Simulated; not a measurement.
Ti3AlSi6F2: geometry relaxation (part 1 of 3)

The run: geometry relaxation of Ti3AlSi6F2 (slab, 12 atoms in the cell). Method and program: DFT r2SCAN, scalar-relativistic, plane waves, PAW, no spin polarisation.

The structure derives from an entry of the Crystallography Open Database. The input holds or restrains some coordinates. Forces given for the steps count only the free coordinates. It belongs to a series of runs on one base structure; here: AlF2 put at a top Si site. Figures and captions count atoms from 1; the log counts them from 0 in places.

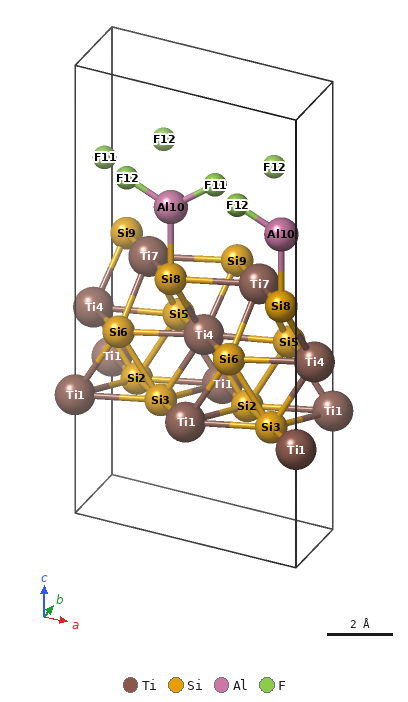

Fig. 1: The structure as given in the input (ball-and-stick view of the 2 × 1 repeat of the cell, with the vacuum cut short, seen slightly off an axis; atoms are numbered from 1 in the order of the input). An atom can appear more than once, as a periodic image.

### Input
```yaml
crystal:
  lattice:
    - [4.7597362629, 0.0, 0.0]
    - [-2.3588725787, 4.134103222, 0.0]
    - [0.0, 0.0, 24.0881108956]
  atoms:
    - { symbol: Ti, position: [0.0, 0.0, 0.3528711752] }
    - { symbol: Si, position: [0.3373300282, 0.6626699718, 0.3528711752] }
    - { symbol: Si, position: [0.6626699718, 0.3373300282, 0.3528711752] }
    - { symbol: Ti, position: [0.0, 0.5, 0.4444367065] }
    - { symbol: Si, position: [0.6589549322, 0.8388998935, 0.4414748999] }
    - { symbol: Si, position: [0.3410450678, 0.1611001065, 0.4414748999] }
    - { symbol: Ti, position: [0.5, 0.5, 0.5306610391] }
    - { symbol: Si, position: [0.8218503474, 0.1349505525, 0.5313281549] }
    - { symbol: Si, position: [0.1781496526, 0.8650494475, 0.5313281549] }
    - { symbol: Al, position: [0.8218503474, 0.1349505525, 0.6276412286] }
    - { symbol: F, position: [1.1691141261, 0.2912126387, 0.662098061] }
    - { symbol: F, position: [0.4745865687, -0.0213115337, 0.662098061] }
basis:
  ecutwfc: 500
kpoints:
  mp_grid: { grid: [7, 7, 1] }
hamiltonian:
  xc: r2scan
scf:
  occupations: { method: gaussian, width: 0.1 }
output:
  forces: true
  eigenvalues: true
  write_density: true
  write_potential: true
  elf: true
  volumetric_format: npy
relax:
  adjacent_minimum: "off"
  f_tol: 0.03
  max_steps: 70
  constraints: [{ sites: [0, 1, 2] }]
efield:
  axis: 3
  dipole_correction: true
  ramp_width: 0.04
```

Launch command:
```bash
dft run input.yaml --threads 4 --pin off --max-ram 10240MiB --backend cpu --events-out ev --progress --plain --runs-dir out
```

### The program's output
```
Engine: dft, x86_64-unknown-linux-gnu
Pseudopotentials: kind: paw
Pseudopotential: Ti, paw, valence charge 12, recommended cutoff 500 eV (meta_gga), Ti.paw
Pseudopotential: Si, paw, valence charge 4, recommended cutoff 500 eV (meta_gga), Si.paw
Pseudopotential: Al, paw, valence charge 3, recommended cutoff 500 eV (meta_gga), Al.paw
Pseudopotential: F, paw, valence charge 7, recommended cutoff 500 eV (meta_gga), F.paw
Functional definition: r2SCAN
  parameter k0 = 0.174
  parameter k1 = 0.065
  parameter a1 = 4.9479
  exchange = r2scan_x(k0 = k0, k1 = k1, a1 = a1)
  correlation = r2scan_c
Crystal: 12 atoms, lattice volume = 473.988 Å³
Basis set: ecut = 500 eV, 11997 PW (Γ), exchange–correlation on 144×144×720 points (64 copies of the dense FFT grid, shifted against one another)
Bands: 51, of which v1, the nominal top of the filled ones, is band 39 counted from 1 (38 counted from 0)
Symmetry: 1 space group operations
Space group: P1 (ITA 1), of the structure as read, at distance tolerance 7.8e-5 Å
k-points: 25 of 49 (time reversal used)
Non-local potential: Ti, projectors of the file, l = 0: 3, l = 1: 2, l = 2: 3, l = 3: 1
Non-local potential: Si, projectors of the file, l = 0: 2, l = 1: 2, l = 2: 2
Non-local potential: Al, projectors of the file, l = 0: 2, l = 1: 2, l = 2: 1
Non-local potential: F, projectors of the file, l = 0: 2, l = 1: 2, l = 2: 1
PAW form: soft (Blöchl's): semilocal exchange-correlation on the pseudo side does not see the compensation charge
PAW frozen core: Ti, regenerated for the run's functional (the file was generated under x = pbe(κ = 0.804, μ = 0.2195149727645171), c = pbe(β = 0.06672455060314922))
PAW frozen core: Si, regenerated for the run's functional (the file was generated under x = pbe(κ = 0.804, μ = 0.2195149727645171), c = pbe(β = 0.06672455060314922))
PAW frozen core: Al, regenerated for the run's functional (the file was generated under x = pbe(κ = 0.804, μ = 0.2195149727645171), c = pbe(β = 0.06672455060314922))
PAW frozen core: F, regenerated for the run's functional (the file was generated under x = pbe(κ = 0.804, μ = 0.2195149727645171), c = pbe(β = 0.06672455060314922))
PAW one-centre angular grid: Ti, 590 points (default); XC on 160 Gauss nodes
PAW one-centre angular grid: Si, 302 points (default); XC on 160 Gauss nodes
PAW one-centre angular grid: Al, 302 points (default); XC on 160 Gauss nodes
PAW one-centre angular grid: F, 302 points (default); XC on 160 Gauss nodes
Initial density: superposition of atomic densities (neutral atoms: chi_scale 0, normalization atom), corrected by the library's trained network
Initial wavefunctions: pseudopotential atomic-orbital guess
Functional: x = r2scan, c = r2scan; τ floored in thin density (d = 2e-4 eV/Å³)
SCF iter   1: F=—  HF=-13509.450890 eV  |F-HF|=—  |Δ(HF+E_count)|=         —  Δρ=8.98e-3  dr2=7.07e-1  dr2_τ=1.84e-1  ethr=1.77e-3  p=-0.235 e·Å  D=-8.96e-2 V/Å  ΔV_dip=2.16 eV  dr2_dipole=1.01e-1  V_vac-E_F(+/−)=6.02/3.87 eV  ⟨swp⟩=9.1  Hψ=6982  notcnv=0
efield: sawtooth ramp at fractional position 0.9875 (placed from the atoms, in the widest stretch of the axis that holds none; the zero of the levels goes with the place), width 0.0400; the density the first Hamiltonian is built on has a dipole p = -0.235 e·Å; the dipole correction subtracts the counter field D = -8.96e-2 V/Å, which shifts the + side's vacuum level by +2.16 eV against the − side's; the planar-averaged density in the ramp window peaks in size at 6.4e-6 e/Å³
preconditioner: auto → LDOS  [metal: Δε(μ)=0.028 eV  Ē_g=6.731 eV  σ=0.100 eV  W_gap=0.16  n_scr=80 (ndim 8)  ℏωp=11.9 eV  f_vac=0.561  D(μ)=5.37/eV (n_scr^D=10)  β→1.0]
SCF iter   2: F=—  HF=-13509.621115 eV  |F-HF|=—  |Δ(HF+E_count)|=   1.70e-1  Δρ=5.63e-3  dr2=1.16e-1  dr2_τ=1.47e-2  ethr=9.18e-4  p=-0.272 e·Å  D=-1.04e-1 V/Å  ΔV_dip=2.50 eV  dr2_dipole=2.40e-3  V_vac-E_F(+/−)=6.33/3.83 eV  ⟨swp⟩=3.4  Hψ=2533  notcnv=0  defer=133
SCF iter   3: F=—  HF=-13509.610631 eV  |F-HF|=—  |Δ(HF+E_count)|=   1.05e-2  Δρ=2.62e-3  dr2=2.89e-2  dr2_τ=1.43e-3  ethr=1.50e-4  p=-0.278 e·Å  D=-1.06e-1 V/Å  ΔV_dip=2.55 eV  dr2_dipole=2.28e-5  V_vac-E_F(+/−)=6.37/3.82 eV  ⟨swp⟩=3.7  Hψ=2936  notcnv=0  defer=133
SCF iter   4: F=—  HF=-13509.606086 eV  |F-HF|=—  |Δ(HF+E_count)|=   4.54e-3  Δρ=7.17e-4  dr2=4.04e-3  dr2_τ=8.59e-5  ethr=3.75e-5  p=-0.277 e·Å  D=-1.06e-1 V/Å  ΔV_dip=2.55 eV  dr2_dipole=3.37e-7  V_vac-E_F(+/−)=6.38/3.83 eV  ⟨swp⟩=2.1  Hψ=1953  notcnv=0  defer=122
SCF iter   5: F=—  HF=-13509.606146 eV  |F-HF|=—  |Δ(HF+E_count)|=   5.98e-5  Δρ=2.41e-4  dr2=3.15e-4  dr2_τ=1.73e-5  ethr=5.25e-6  p=-0.277 e·Å  D=-1.06e-1 V/Å  ΔV_dip=2.55 eV  dr2_dipole=1.32e-5  V_vac-E_F(+/−)=6.39/3.85 eV  ⟨swp⟩=2.0  Hψ=1636  notcnv=0  defer=122
SCF iter   6: F=—  HF=-13509.606254 eV  |F-HF|=—  |Δ(HF+E_count)|=   1.08e-4  Δρ=9.14e-5  dr2=5.44e-5  dr2_τ=2.46e-6  ethr=4.09e-7  p=-0.276 e·Å  D=-1.05e-1 V/Å  ΔV_dip=2.54 eV  dr2_dipole=6.83e-6  V_vac-E_F(+/−)=6.39/3.86 eV  ⟨swp⟩=2.2  Hψ=2125  notcnv=0  defer=122
SCF iter   7: F=-13509.606261 eV  HF=-13509.606263 eV  |F-HF|=2.41e-6  |Δ(HF+E_count)|=   9.25e-6  Δρ=3.43e-5  dr2=6.01e-6  dr2_τ=2.63e-7  ethr=2.92e-8  p=-0.276 e·Å  D=-1.05e-1 V/Å  ΔV_dip=2.54 eV  dr2_dipole=2.03e-7  V_vac-E_F(+/−)=6.39/3.86 eV  ⟨swp⟩=26.7  Hψ=15884  notcnv=0
SCF 1 converged in 7 iterations: F = -13509.606261 eV  dr2 = 6.01e-6
  greatest PAW one-centre occupation: 1.001 electrons in one spin orbital (limit 2), on the Ti atom at site 3 (counted from 0), in its partial waves of l = 1
relax step   1: F+E_penalty+E_count = -13509.60626063 eV  Δ(F+E_penalty+E_count) = +0.000e0 eV  max|allowed force component| = 1.463e0 eV/Å  Δτ_max = 0.0000 Å  (7 SCF iters, dr2 threshold 2.25e-5 eV, accepted)
Initial density: handed on by an earlier stage of this run
Initial wavefunctions: those handed on with the density
iter 1 solved again at ethr=6.02e-4 eV; its pass at ethr=3.10e-3 eV (dr2=4.64e-1 eV) is discarded
SCF iter   1: F=—  HF=-13509.841689 eV  |F-HF|=—  |Δ(HF+E_count)|=         —  Δρ=6.91e-3  dr2=4.64e-1  dr2_τ=2.71e0  ethr=6.02e-4  p=-0.276 e·Å  D=-1.05e-1 V/Å  ΔV_dip=2.54 eV  dr2_dipole=6.17e-2  V_vac-E_F(+/−)=6.37/3.83 eV  ⟨swp⟩=2.0  Hψ=5098  notcnv=0  defer=110
efield: sawtooth ramp at fractional position 0.9875 (handed on by an earlier solve), width 0.0400; the density the first Hamiltonian is built on has a dipole p = -0.276 e·Å; the dipole correction subtracts the counter field D = -1.05e-1 V/Å, which shifts the + side's vacuum level by +2.54 eV against the − side's; the planar-averaged density in the ramp window peaks in size at 1.0e-6 e/Å³
preconditioner: auto → LDOS  [metal: Δε(μ)=0.038 eV  Ē_g=6.507 eV  σ=0.100 eV  W_gap=0.21  n_scr=80 (ndim 8)  ℏωp=11.9 eV  f_vac=0.559  D(μ)=5.92/eV (n_scr^D=10)  β→1.0]
SCF iter   2: F=—  HF=-13509.768869 eV  |F-HF|=—  |Δ(HF+E_count)|=   7.28e-2  Δρ=4.64e-3  dr2=1.10e-1  dr2_τ=6.88e-3  ethr=6.02e-4  p=-0.286 e·Å  D=-1.09e-1 V/Å  ΔV_dip=2.63 eV  dr2_dipole=1.95e-3  V_vac-E_F(+/−)=6.50/3.87 eV  ⟨swp⟩=3.0  Hψ=2278  notcnv=0  defer=110
SCF iter   3: F=—  HF=-13509.742844 eV  |F-HF|=—  |Δ(HF+E_count)|=   2.60e-2  Δρ=1.91e-3  dr2=1.13e-2  dr2_τ=9.44e-4  ethr=1.43e-4  p=-0.270 e·Å  D=-1.03e-1 V/Å  ΔV_dip=2.49 eV  dr2_dipole=3.35e-5  V_vac-E_F(+/−)=6.35/3.86 eV  ⟨swp⟩=2.9  Hψ=2161  notcnv=0  defer=124
SCF iter   4: F=—  HF=-13509.740370 eV  |F-HF|=—  |Δ(HF+E_count)|=   2.47e-3  Δρ=4.27e-4  dr2=5.18e-4  dr2_τ=5.91e-5  ethr=1.47e-5  p=-0.266 e·Å  D=-1.02e-1 V/Å  ΔV_dip=2.45 eV  dr2_dipole=1.21e-5  V_vac-E_F(+/−)=6.31/3.86 eV  ⟨swp⟩=3.0  Hψ=1917  notcnv=0  defer=124
SCF iter   5: F=—  HF=-13509.740500 eV  |F-HF|=—  |Δ(HF+E_count)|=   1.30e-4  Δρ=7.61e-5  dr2=3.51e-5  dr2_τ=1.78e-6  ethr=6.72e-7  p=-0.266 e·Å  D=-1.01e-1 V/Å  ΔV_dip=2.44 eV  dr2_dipole=9.30e-7  V_vac-E_F(+/−)=6.30/3.86 eV  ⟨swp⟩=2.7  Hψ=1954  notcnv=0  defer=124
SCF iter   6: F=-13509.740525 eV  HF=-13509.740524 eV  |F-HF|=1.22e-6  |Δ(HF+E_count)|=   2.34e-5  Δρ=2.55e-5  dr2=3.76e-6  dr2_τ=1.30e-7  ethr=4.56e-8  p=-0.266 e·Å  D=-1.01e-1 V/Å  ΔV_dip=2.44 eV  dr2_dipole=5.23e-8  V_vac-E_F(+/−)=6.30/3.86 eV  ⟨swp⟩=28.1  Hψ=15846  notcnv=0
SCF 2 converged in 6 iterations: F = -13509.740525 eV  dr2 = 3.76e-6
relax step   2: F+E_penalty+E_count = -13509.74052494 eV  Δ(F+E_penalty+E_count) = -1.343e-1 eV  max|allowed force component| = 1.336e0 eV/Å  Δτ_max = 0.1947 Å  (6 SCF iters, dr2 threshold 1.00e-4 eV, accepted)
[... from here on the SCF iterations and repeated set-up lines of each step are left out, up to the last step ...]
SCF 3 converged in 6 iterations: F = -13509.814586 eV  dr2 = 9.46e-6
relax step   3: F+E_penalty+E_count = -13509.81458598 eV  Δ(F+E_penalty+E_count) = -7.406e-2 eV  max|allowed force component| = 8.565e-1 eV/Å  Δτ_max = 0.1950 Å  (6 SCF iters, dr2 threshold 1.00e-4 eV, accepted)
SCF 4 converged in 5 iterations: F = -13509.898728 eV  dr2 = 9.71e-6
relax step   4: F+E_penalty+E_count = -13509.89872829 eV  Δ(F+E_penalty+E_count) = -8.414e-2 eV  max|allowed force component| = 7.045e-1 eV/Å  Δτ_max = 0.1950 Å  (5 SCF iters, dr2 threshold 1.00e-4 eV, accepted)
SCF 5 converged in 5 iterations: F = -13510.010509 eV  dr2 = 2.05e-5
relax step   5: F+E_penalty+E_count = -13510.01050930 eV  Δ(F+E_penalty+E_count) = -1.118e-1 eV  max|allowed force component| = 6.015e-1 eV/Å  Δτ_max = 0.1994 Å  (5 SCF iters, dr2 threshold 1.00e-4 eV, accepted)
SCF 6 converged in 5 iterations: F = -13510.146295 eV  dr2 = 3.63e-5
relax step   6: F+E_penalty+E_count = -13510.14629494 eV  Δ(F+E_penalty+E_count) = -1.358e-1 eV  max|allowed force component| = 4.766e-1 eV/Å  Δτ_max = 0.1949 Å  (5 SCF iters, dr2 threshold 1.00e-4 eV, accepted)
SCF 7 converged in 6 iterations: F = -13510.303522 eV  dr2 = 7.97e-6
relax step   7: F+E_penalty+E_count = -13510.30352197 eV  Δ(F+E_penalty+E_count) = -1.572e-1 eV  max|allowed force component| = 4.266e-1 eV/Å  Δτ_max = 0.1948 Å  (6 SCF iters, dr2 threshold 1.00e-4 eV, accepted)
SCF 8 converged in 6 iterations: F = -13510.457081 eV  dr2 = 7.17e-6
relax step   8: F+E_penalty+E_count = -13510.45708079 eV  Δ(F+E_penalty+E_count) = -1.536e-1 eV  max|allowed force component| = 4.088e-1 eV/Å  Δτ_max = 0.1993 Å  (6 SCF iters, dr2 threshold 1.00e-4 eV, accepted)
SCF 9 converged in 6 iterations: F = -13510.625615 eV  dr2 = 6.18e-6
relax step   9: F+E_penalty+E_count = -13510.62561498 eV  Δ(F+E_penalty+E_count) = -1.685e-1 eV  max|allowed force component| = 3.990e-1 eV/Å  Δτ_max = 0.1912 Å  (6 SCF iters, dr2 threshold 1.00e-4 eV, accepted)
SCF 10 converged in 6 iterations: F = -13510.758235 eV  dr2 = 4.19e-6
relax step  10: F+E_penalty+E_count = -13510.75823475 eV  Δ(F+E_penalty+E_count) = -1.326e-1 eV  max|allowed force component| = 3.253e-1 eV/Å  Δτ_max = 0.1904 Å  (6 SCF iters, dr2 threshold 1.00e-4 eV, accepted)
SCF 11 converged in 6 iterations: F = -13510.846570 eV  dr2 = 3.91e-6
relax step  11: F+E_penalty+E_count = -13510.84656972 eV  Δ(F+E_penalty+E_count) = -8.833e-2 eV  max|allowed force component| = 1.761e-1 eV/Å  Δτ_max = 0.1951 Å  (6 SCF iters, dr2 threshold 7.04e-5 eV, accepted)
SCF 12 converged in 6 iterations: F = -13510.887092 eV  dr2 = 1.26e-6
relax step  12: F+E_penalty+E_count = -13510.88709192 eV  Δ(F+E_penalty+E_count) = -4.052e-2 eV  max|allowed force component| = 1.817e-1 eV/Å  Δτ_max = 0.1949 Å  (6 SCF iters, dr2 threshold 9.10e-6 eV, accepted)
SCF 13 converged in 5 iterations: F = -13510.911404 eV  dr2 = 7.98e-6
relax step  13: F+E_penalty+E_count = -13510.91140358 eV  Δ(F+E_penalty+E_count) = -2.431e-2 eV  max|allowed force component| = 2.579e-1 eV/Å  Δτ_max = 0.1948 Å  (5 SCF iters, dr2 threshold 9.68e-6 eV, accepted)
SCF 14 converged in 5 iterations: F = -13510.929887 eV  dr2 = 2.50e-5
relax step  14: F+E_penalty+E_count = -13510.92988727 eV  Δ(F+E_penalty+E_count) = -1.848e-2 eV  max|allowed force component| = 9.844e-2 eV/Å  Δτ_max = 0.2000 Å  (5 SCF iters, dr2 threshold 6.65e-5 eV, accepted)
SCF 15 converged in 7 iterations: F = -13510.937989 eV  dr2 = 2.11e-7
relax step  15: F+E_penalty+E_count = -13510.93798886 eV  Δ(F+E_penalty+E_count) = -8.102e-3 eV  max|allowed force component| = 2.271e-1 eV/Å  Δτ_max = 0.1916 Å  (7 SCF iters, dr2 threshold 1.41e-6 eV, accepted)
SCF 16 converged in 5 iterations: F = -13510.942360 eV  dr2 = 6.39e-6
relax step  16: F+E_penalty+E_count = -13510.94235980 eV  Δ(F+E_penalty+E_count) = -4.371e-3 eV  max|allowed force component| = 2.051e-1 eV/Å  Δτ_max = 0.1531 Å  (5 SCF iters, dr2 threshold 7.51e-6 eV, accepted)
SCF 17 converged in 5 iterations: F = -13510.943237 eV  dr2 = 3.03e-6
relax step  17: F+E_penalty+E_count = -13510.94323724 eV  Δ(F+E_penalty+E_count) = -8.774e-4 eV  max|allowed force component| = 1.252e-1 eV/Å  Δτ_max = 0.0666 Å  (5 SCF iters, dr2 threshold 3.43e-5 eV, accepted)
SCF 18 converged in 5 iterations: F = -13510.944312 eV  dr2 = 7.35e-7
relax step  18: F+E_penalty+E_count = -13510.94431226 eV  Δ(F+E_penalty+E_count) = -1.075e-3 eV  max|allowed force component| = 9.416e-3 eV/Å  Δτ_max = 0.0352 Å  (5 SCF iters, dr2 threshold 5.84e-6 eV, accepted)
iter 1 solved again at ethr=9.55e-10 eV; its pass at ethr=3.10e-3 eV (dr2=7.35e-7 eV) is discarded
```

Cost: the r2SCAN relaxation behind this (12 atoms in its input) needed 9.1 min of wall time on 4 threads of Intel Xeon Platinum 8488C (Sapphire Rapids), with a peak memory of 2.3 GiB. The host was shared, and the program was a development build.
